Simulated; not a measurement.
# How the atoms sit in GaCu₃

GaCu₃ (space group P6₃/mmc, No. 194); a = 5.174 Å and c = 4.189 Å. This is the relaxed structure, by r²SCAN.

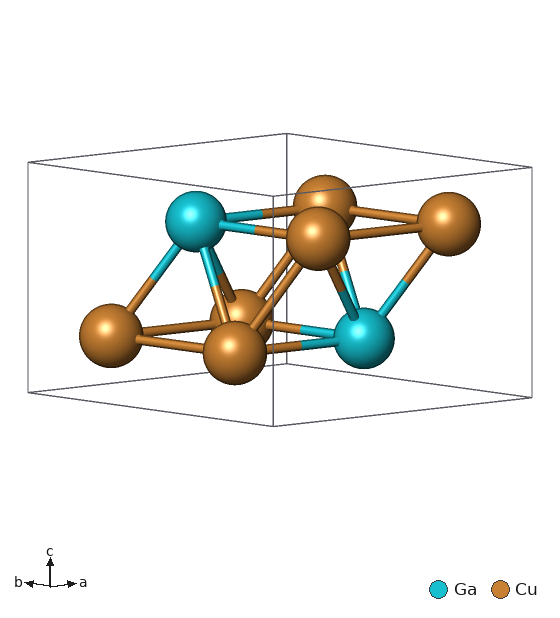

The frame is the conventional cell.

Around each Ga lie twelve Cu, at the corners of an anticuboctahedron, 2.58–2.59 Å away. Each Cu has eight Cu and four Ga neighbours, 2.56–2.61 Å away, at the corners of an anticuboctahedron.

The conventional cell holds 2 formula units in 97.1 Å³, which makes a density of 8.90 g/cm³. The structure is taken as given: this run doesn't tell whether it is the form that the compound takes at room conditions.

The run (cell relaxation, r2SCAN, GaCu3, 8 atoms, k-mesh 9×9×9, cutoff 500 eV) took 3.9 min on 1 thread of Arm Neoverse V1, shared host.
